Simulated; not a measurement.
# CH₄ClGaSe: one molecule under many settings, part 2 of 2

Gaussian basis; the settings change from run to run. Earlier steps stand in the parts before.

**7. BHLYP/def2-mTZVP**

This run has atoms shaken by 0.15 Å, D3(BJ) with three-body dispersion, the search for lower states set to light.

File in.yaml:

```yaml
crystal:
  periodic: [false, false, false]
  atoms:
    - {symbol: C, position_ang: [-0.082839, 1.389938, -0.353296]}
    - {symbol: Ga, position_ang: [0.014239, -0.490309, 0.208928]}
    - {symbol: Cl, position_ang: [1.964446, -0.736943, 1.370586]}
    - {symbol: Se, position_ang: [-0.982422, -2.488942, -0.222303]}
    - {symbol: H, position_ang: [-1.130742, 1.335263, -1.014206]}
    - {symbol: H, position_ang: [-0.028718, 1.843328, 0.426234]}
    - {symbol: H, position_ang: [0.941914, 1.884146, -1.265404]}
    - {symbol: H, position_ang: [-0.274075, -3.269175, 0.890971]}
basis:
  gaussian: {orbitals: def2-mTZVP}
hamiltonian: {xc: {name: BHLYP}, dispersion: d3bjatm}
scf: {lower_state_search: light}
```

On the command line:

```
$ dft run in.yaml --threads 4 --pin off --events-out ev --progress --plain --max-ram 10444MiB
```

Output:

```text
Functional definition: BHLYP
  name "BHLYP"
  cite "Becke, J. Chem. Phys. 98, 1372 (1993) doi:10.1063/1.464304"
  cite "Becke, Phys. Rev. A 38, 3098 (1988) doi:10.1103/PhysRevA.38.3098"
  cite "Lee, Yang & Parr, Phys. Rev. B 37, 785 (1988) doi:10.1103/PhysRevB.37.785"
  parameter a = 0.5
  exchange = (1 - a)*b88_x + a*exact_x
  correlation = lyp_c
1161 factors; integrals over basis functions are off by at most 9.5e-4 eV
mean field evaluation 1: about -131346.1711 eV, gradient 4.6e1 eV
mean field evaluation 2: about -131345.8025 eV, gradient 4.8e1 eV
mean field evaluation 4: about -131351.1418 eV, gradient 1.7e0 eV
mean field evaluation 8: about -131351.1423 eV, gradient 8.5e-2 eV
mean field evaluation 16: about -131351.1423 eV, gradient 5.9e-5 eV
mean field -131351.14232552 eV, -4827.0654474607 hartree, gradient 5.9e-5 eV, S^2 0.000000; 0 other end points of the search recorded, 0 dependent functions left out
reference -131351.14251599 eV, -4827.0654544604 hartree; 46, 46 occupied and 79, 79 virtual orbitals, 1161 factors
Total energy: -131351.47200291 eV, -4827.0775628814 hartree
```

It took 1.1 s on 4 threads of Intel Xeon Platinum 8488C, shared host; peak memory 0.49 GiB.

**8. HSE06/cc-pVDZ**

Set apart from the defaults: coordinates scaled by 0.92, D3(BJ) dispersion.

File in.yaml:

```yaml
crystal:
  periodic: [false, false, false]
  atoms:
    - {symbol: C, position_ang: [-0.153026, 1.278935, -0.394008]}
    - {symbol: Ga, position_ang: [0.183032, -0.380576, 0.198657]}
    - {symbol: Cl, position_ang: [1.826769, -0.719329, 1.253606]}
    - {symbol: Se, position_ang: [-1.044323, -2.095790, -0.122321]}
    - {symbol: H, position_ang: [-1.009919, 1.313773, -0.913376]}
    - {symbol: H, position_ang: [-0.212245, 1.905845, 0.388326]}
    - {symbol: H, position_ang: [0.603991, 1.582679, -0.979851]}
    - {symbol: H, position_ang: [-0.194280, -2.885545, 0.568958]}
basis:
  gaussian: {orbitals: cc-pVDZ}
hamiltonian: {xc: {name: HSE06}, dispersion: d3bj}
output: {forces: true}
```

Launched as before.

Output, shortened:

```text
Functional definition: HSE06
  name "HSE06"
  cite "Heyd, Scuseria & Ernzerhof, J. Chem. Phys. 118, 8207 (2003) doi:10.1063/1.1564060"
  cite "Krukau, Vydrov, Izmaylov & Scuseria, J. Chem. Phys. 125, 224106 (2006) doi:10.1063/1.2404663"
  cite "Heyd & Scuseria, J. Chem. Phys. 120, 7274 (2004) doi:10.1063/1.1668634"
  cite "Ernzerhof & Perdew, J. Chem. Phys. 109, 3313 (1998) doi:10.1063/1.476928"
  cite "Perdew, Burke & Ernzerhof, Phys. Rev. Lett. 77, 3865 (1996) doi:10.1103/PhysRevLett.77.3865"
  parent pbe
[...]
  # The whole range is PBE's own exchange, as in plane waves. The composition of these papers is wPBEh.
[...]
1148 factors; integrals over basis functions are off by at most 8.8e-4 eV
84 factors; integrals over basis functions are off by at most 4.3e-7 eV
[...]
reference -131332.02356236 eV, -4826.3628458738 hartree; 46, 46 occupied and 60, 60 virtual orbitals, 1148 factors
Total energy: -131332.18924500 eV, -4826.3689345987 hartree
Atom 0 at    -0.153026     1.278935    -0.394008 Å, force    -0.022643    -0.958979     0.212105 eV/Å
Atom 1 at     0.183032    -0.380576     0.198657 Å, force    -0.879897     0.305838    -0.594607 eV/Å
Atom 2 at     1.826769    -0.719329     1.253606 Å, force     3.718747    -0.736828     2.379756 eV/Å
Atom 3 at    -1.044323    -2.095790    -0.122321 Å, force    -4.298228    -0.747904    -2.371177 eV/Å
Atom 4 at    -1.009919     1.313773    -0.913376 Å, force    -3.693976     0.261973    -2.265030 eV/Å
Atom 5 at    -0.212245     1.905845     0.388326 Å, force    -0.255523     2.756284     3.320118 eV/Å
Atom 6 at     0.603991     1.582679    -0.979851 Å, force     3.229867     1.376349    -2.521762 eV/Å
Atom 7 at    -0.194280    -2.885545     0.568958 Å, force     2.201654    -2.256733     1.840599 eV/Å
Dipole moment:    -0.126791     0.199935    -0.122511 e Å
```

It took 2 s on 4 threads of Intel Xeon Platinum 8488C, shared host; peak memory 0.49 GiB.

Largest force 4.966 eV/Å, dipole 1.28 D.

**9. revPBE0/x2c-TZVPPall**

Set apart from the defaults: D3(BJ) with three-body dispersion.

File in.yaml:

```yaml
crystal:
  periodic: [false, false, false]
  atoms:
    - {symbol: C, position_ang: [-0.166332, 1.390147, -0.428270]}
    - {symbol: Ga, position_ang: [0.198948, -0.413670, 0.215932]}
    - {symbol: Cl, position_ang: [1.985619, -0.781879, 1.362616]}
    - {symbol: Se, position_ang: [-1.135133, -2.278033, -0.132958]}
    - {symbol: H, position_ang: [-1.097738, 1.428014, -0.992800]}
    - {symbol: H, position_ang: [-0.230701, 2.071571, 0.422094]}
    - {symbol: H, position_ang: [0.656512, 1.720303, -1.065055]}
    - {symbol: H, position_ang: [-0.211174, -3.136462, 0.618432]}
basis:
  gaussian: {orbitals: x2c-TZVPPall}
hamiltonian: {xc: {name: revPBE0}, dispersion: d3bjatm}
```

Launched as before.

Output, shortened:

```text
Functional definition: revPBE0
  name "revPBE0"
  cite "Zhang & Yang, Phys. Rev. Lett. 80, 890 (1998) doi:10.1103/PhysRevLett.80.890"
  cite "Adamo & Barone, J. Chem. Phys. 110, 6158 (1999) doi:10.1063/1.478522"
  cite "Perdew, Burke & Ernzerhof, Phys. Rev. Lett. 77, 3865 (1996) doi:10.1103/PhysRevLett.77.3865"
[...]
1545 factors; their error is unknown
[...]
mean field -132673.69530562 eV, -4875.6683730208 hartree, gradient 8.0e-5 eV, S^2 0.000000; 0 other end points of the search recorded, 0 dependent functions left out
reference -132673.69534201 eV, -4875.6683743581 hartree; 46, 46 occupied and 179, 179 virtual orbitals, 1545 factors
Total energy: -132674.07902386 eV, -4875.6824744062 hartree
Relativity: scalar
```

Run time: 2.4 s. Hardware: 4 threads of Intel Xeon Platinum 8488C, shared host; peak memory 0.64 GiB.

**10. B3LYP/def2-TZVP**

Options: a grid of angular degree 11, a point charge of 2.00 e beside it, D3(BJ) dispersion.

in.yaml, as its differences from that of step 9:

```diff
@@ -12,3 +12,4 @@
 basis:
-  gaussian: {orbitals: x2c-TZVPPall}
-hamiltonian: {xc: {name: revPBE0}, dispersion: d3bjatm}
+  gaussian: {orbitals: def2-TZVP, final_grid: {core_spheres: 5, valence_spheres: 4, degree: 11}, point_charges: [{charge: 2.00, position_ang: [5.688, -0.598, -0.442]}]}
+hamiltonian: {xc: {name: B3LYP}, dispersion: d3bj}
+output: {forces: true}
```

The command is unchanged.

Output, shortened:

```text
Functional definition: B3LYP
  name "B3LYP"
  cite "Stephens, Devlin, Chabalowski & Frisch, J. Phys. Chem. 98, 11623 (1994) doi:10.1021/j100096a001"
  cite "Becke, Phys. Rev. A 38, 3098 (1988) doi:10.1103/PhysRevA.38.3098"
  cite "Lee, Yang & Parr, Phys. Rev. B 37, 785 (1988) doi:10.1103/PhysRevB.37.785"
  cite "Vosko, Wilk & Nusair, Can. J. Phys. 58, 1200 (1980) doi:10.1139/p80-159"
[...]
1431 factors; their error is unknown
[...]
mean field -131359.92117100 eV, -4827.3880640817 hartree, gradient 6.2e-5 eV, S^2 0.000000; 0 other end points of the search recorded, 0 dependent functions left out
[...]
reference -131359.92134466 eV, -4827.3880704634 hartree; 46, 46 occupied and 142, 142 virtual orbitals, 1431 factors
Total energy: -131360.27649458 eV, -4827.4011219824 hartree
Atom 0 at    -0.166332     1.390147    -0.428270 Å, force     0.113356     0.041702     0.031347 eV/Å
Atom 1 at     0.198948    -0.413670     0.215932 Å, force    -1.506481     0.065804    -0.614516 eV/Å
Atom 2 at     1.985619    -0.781879     1.362616 Å, force     1.653550    -0.159752     0.282539 eV/Å
Atom 3 at    -1.135133    -2.278033    -0.132958 Å, force     0.145709     0.028305     0.000034 eV/Å
Atom 4 at    -1.097738     1.428014    -0.992800 Å, force     0.092328    -0.035259     0.036509 eV/Å
Atom 5 at    -0.230701     2.071571     0.422094 Å, force    -0.011401     0.041987     0.000474 eV/Å
Atom 6 at     0.656512     1.720303    -1.065055 Å, force    -0.022292     0.121175    -0.073603 eV/Å
Atom 7 at    -0.211174    -3.136462     0.618432 Å, force    -0.014307    -0.062050     0.048419 eV/Å
Dipole moment:    -0.953855     0.174249    -0.207373 e Å
```

It took 2.3 s on 4 threads of Intel Xeon Platinum 8488C, shared host; peak memory 0.64 GiB.

Largest force 1.685 eV/Å, dipole 4.76 D.

**11. The runs in one table**

```tsv
level	charge	multiplicity	geometry	functions	energy (eV)	time
RPBE/6-31G	0	1	shaken	88	-131324.172	1.1 s
B2GP-PLYP/def2-SVP	0	1	shaken	116	-131298.465	10 s
revPBE0/cc-pVDZ	0	1	relaxed	106	-131343.437	1.8 s
SPW92/STO-3G	0	1	relaxed	54	-129625.881	0.95 s
PBE0-DH/ANO-RCC-VTZP	0	1	shaken	206	-132658.133	3.2 min
BHLYP/def2-mTZVP	0	1	shaken	125	-131351.472	1.1 s
HSE06/cc-pVDZ	0	1	scaled	106	-131332.189	2 s
revPBE0/x2c-TZVPPall	0	1	relaxed	225	-132674.079	2.4 s
B3LYP/def2-TZVP	0	1	relaxed, point charge	188	-131360.276	2.3 s
```

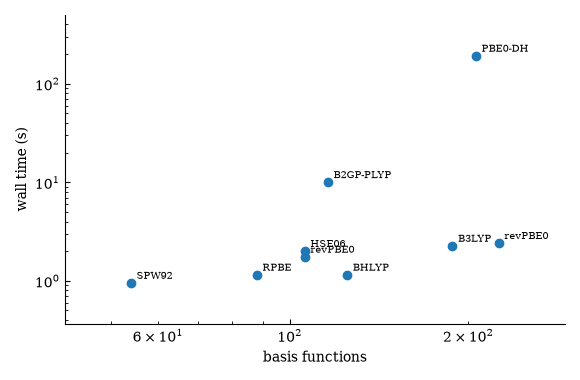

Wall time against the number of basis functions (shared host).

**12. Outcome**

This closing draws on all 2 parts.

| quantity | value |
| --- | --- |
| runs | 9 |
| quickest | SPW92/STO-3G, 0.95 s |
| slowest | PBE0-DH/ANO-RCC-VTZP, 3.2 min |
| spread of total energies, same state and geometry | 3048.2 eV |

PBE0-DH/ANO-RCC-VTZP took 202 times as long as SPW92/STO-3G. The jobs differ in tasks and options as well as level. The totals spread over 3048 eV; they can't be compared across methods or bases. Some of these runs are scalar-relativistic and others not, which shifts the totals of all-electron atoms past neon by several eV an atom and more; core potentials, where a basis has them, take the core out of the total altogether. At the PBE0-D4/def2-TZVP geometry and in the same state, the sound runs without point charges leave forces up to 0.40 eV/Å (revPBE0/cc-pVDZ), against 24.7 eV/Å where the atoms were moved.
